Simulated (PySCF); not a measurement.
## Single-point calculation, with input and output: CH$_{2}$BrI

System: CH$_{2}$BrI, SMILES BrCI.
Method: PBE0/def2-SVP, RKS, core potentials def2-svp (PySCF 2.14.0).

The geometry comes from this level: PBE0-D4/def2-TZVP.

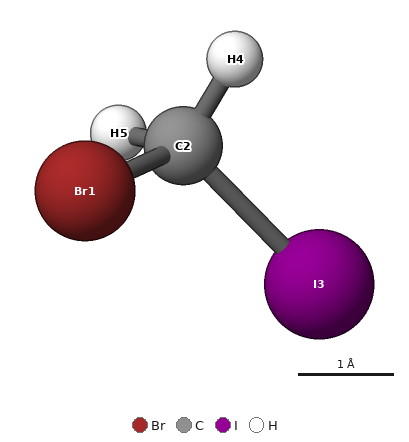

The input geometry (ball-and-stick view, seen at a tilt; atoms are numbered from 1 in the order of the input). Bond lengths as drawn: Br–C 1.92 Å, C–H 1.08 Å and C–I 2.13 Å.

Input file (input.py)
```python
from pyscf import gto, dft

mol = gto.Mole()
mol.atom = '''
Br  -1.807600  -0.091200   0.355300
C    0.027600   0.081600  -0.181200
I    1.424400  -0.779400   1.170600
H    0.257900   1.138200  -0.252900
H    0.147500  -0.422800  -1.133000
'''
mol.verbose = 4
mol.max_memory = 1860
mol.ecp = {'I': 'def2-svp'}
mol.basis = 'def2-svp'
mol.spin = 0
mol.charge = 0
mol.build()

mf = dft.RKS(mol)
mf.xc = 'pbe0'
mf.grids.level = 5
mf.conv_tol = 1e-10
mf.kernel()
if not mf.converged:
    mf = mf.newton().run(mf.mo_coeff, mf.mo_occ)

e_final = mf.e_tot
print('E(%s) = %.9f' % ('PBE0', e_final))
```

Run on 1 thread of Arm Neoverse V1, 24 GiB of memory available, shared host.

Launch command:
```bash
OMP_NUM_THREADS=1 python input.py
```

What the program printed
```
PySCF version 2.14.0

[INPUT] num. atoms = 5
[INPUT] num. electrons = 68
[INPUT] charge = 0
[INPUT] spin (= nelec alpha-beta = 2S) = 0
[INPUT] symmetry False subgroup None
[INPUT] Mole.unit = angstrom
[INPUT] Symbol           X                Y                Z      unit          X                Y                Z       unit  Magmom
[INPUT]  1 Br    -1.807600000000  -0.091200000000   0.355300000000 AA   -3.415868942764  -0.172343022560   0.671419692058 Bohr   0.0
[INPUT]  2 C      0.027600000000   0.081600000000  -0.181200000000 AA    0.052156441038   0.154201651765  -0.342418373771 Bohr   0.0
[INPUT]  3 I      1.424400000000  -0.779400000000   1.170600000000 AA    2.691725891830  -1.472852541486   2.212113401416 Bohr   0.0
[INPUT]  4 H      0.257900000000   1.138200000000  -0.252900000000 AA    0.487360367525   2.150886274980  -0.477911736903 Bohr   0.0
[INPUT]  5 H      0.147500000000  -0.422800000000  -1.133000000000 AA    0.278734603373  -0.798976205466  -2.141059699132 Bohr   0.0

nuclear repulsion = 262.313269163795
number of shells = 34
number of NR pGTOs = 173
number of NR cGTOs = 82
basis = def2-svp
ecp = {'I': 'def2-svp'}

******** <class 'pyscf.dft.rks.RKS'> ********
method = RKS
initial guess = minao
damping factor = 0
level_shift factor = 0
DIIS = <class 'pyscf.scf.diis.CDIIS'>
diis_start_cycle = 1
diis_space = 8
diis_damp = 0
SCF conv_tol = 1e-10
SCF conv_tol_grad = None
SCF max_cycles = 50
direct_scf = True
direct_scf_tol = 1e-13
XC library pyscf.dft.libxc version 7.0.0
    S. Lehtola, C. Steigemann, M. J.T. Oliveira, and M. A.L. Marques.,  SoftwareX 7, 1–5 (2018)
XC functionals = pbe0
radial grids:
    Treutler-Ahlrichs [JCP 102, 346 (1995); DOI:10.1063/1.469408] (M4) radial grids

becke partition: Becke, JCP 88, 2547 (1988); DOI:10.1063/1.454033
pruning grids: <function nwchem_prune>
grids dens level: 5
symmetrized grids: False
atomic radii adjust function: <function treutler_atomic_radii_adjust>
small_rho_cutoff = 0
Set gradient conv threshold to 1e-05
Initial guess from minao.
tot grids = 181616
init E= -2878.37065290146

WARN: HOMO -0.586804831021374 == LUMO -0.58583796966192

cycle= 1 E= -2907.1468432348  delta_E= -28.8  |g|= 3.39  |ddm|= 8.87
  HOMO = -0.0114975776597491  LUMO = -0.00662207313981119  gap/eV = 0.13267
cycle= 2 E= -2892.99835932303  delta_E= 14.1  |g|= 6.08  |ddm|= 20.2
  HOMO = -0.101142888473009  LUMO = 6.21724575466942e-06  gap/eV = 2.75241
cycle= 3 E= -2910.31102361696  delta_E= -17.3  |g|= 0.822  |ddm|= 19.2
  HOMO = -0.243416394288208  LUMO = -0.128206828173106  gap/eV = 3.13501
cycle= 4 E= -2910.32351174403  delta_E= -0.0125  |g|= 0.753  |ddm|= 1.97
  HOMO = -0.265250736094771  LUMO = -0.0445438379082853  gap/eV = 6.00574
cycle= 5 E= -2910.46517360628  delta_E= -0.142  |g|= 0.225  |ddm|= 0.928
  HOMO = -0.270265678746491  LUMO = -0.053341238868704  gap/eV = 5.90281
cycle= 6 E= -2910.47828646596  delta_E= -0.0131  |g|= 0.0576  |ddm|= 0.257
  HOMO = -0.277762708962503  LUMO = -0.0518563868035002  gap/eV = 6.14722
cycle= 7 E= -2910.47947127303  delta_E= -0.00118  |g|= 0.0113  |ddm|= 0.104
  HOMO = -0.276558415537821  LUMO = -0.0507003632523322  gap/eV = 6.14591
cycle= 8 E= -2910.47949248353  delta_E= -2.12e-05  |g|= 0.00189  |ddm|= 0.0136
  HOMO = -0.27638854830743  LUMO = -0.0505994836453709  gap/eV = 6.14403
cycle= 9 E= -2910.47949356773  delta_E= -1.08e-06  |g|= 0.000486  |ddm|= 0.00298
  HOMO = -0.276315099405271  LUMO = -0.0505626509050288  gap/eV = 6.14304
cycle= 10 E= -2910.47949364424  delta_E= -7.65e-08  |g|= 0.000107  |ddm|= 0.000893
  HOMO = -0.276329829867111  LUMO = -0.0505744789961113  gap/eV = 6.14312
cycle= 11 E= -2910.47949364806  delta_E= -3.82e-09  |g|= 1.95e-05  |ddm|= 0.000211
  HOMO = -0.27633071231986  LUMO = -0.0505760488566054  gap/eV = 6.14310
cycle= 12 E= -2910.47949364818  delta_E= -1.28e-10  |g|= 5.73e-06  |ddm|= 3.89e-05
  HOMO = -0.27632964475734  LUMO = -0.0505751882693986  gap/eV = 6.14309
cycle= 13 E= -2910.47949364821  delta_E= -2.18e-11  |g|= 8.12e-07  |ddm|= 1.08e-05
  HOMO = -0.276329640432231  LUMO = -0.0505751365857137  gap/eV = 6.14309
```

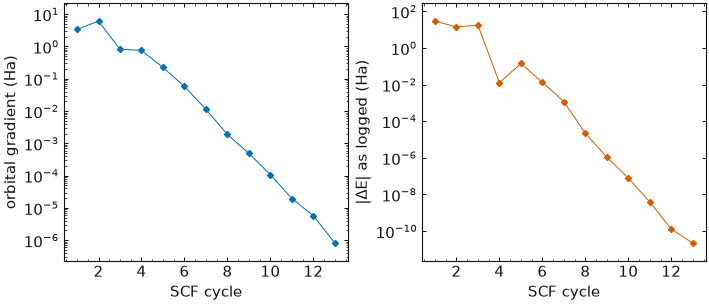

Convergence of the self-consistent field: orbital gradient and size of the energy change against the SCF cycle. The residual falls almost steadily, with no more than small rises.

```
Extra cycle  E= -2910.47949364821  delta_E= -2.73e-12  |g|= 4.3e-07  |ddm|= 2.1e-06
converged SCF energy = -2910.47949364821
E(PBE0) = -2910.479493648
```

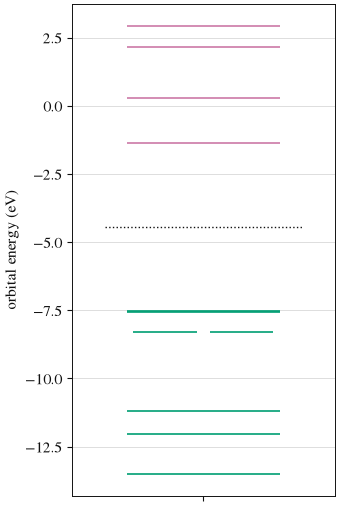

Orbital energies near the frontier; the dotted line parts filled from empty levels, and levels within 0.02 eV of each other stand side by side. Highest filled −7.52 eV, lowest empty −1.38 eV, 6.14 eV apart.

Summary

| quantity | value |
| --- | --- |
| outcome | converged |
| total energy | −2910.479494 hartree |
| basis functions | 82 |
| HOMO | −7.52 eV |
| LUMO | −1.38 eV |
| dipole moment | 1.32 D |
| wall time | 17 s |
| peak memory | 0.42 GiB |
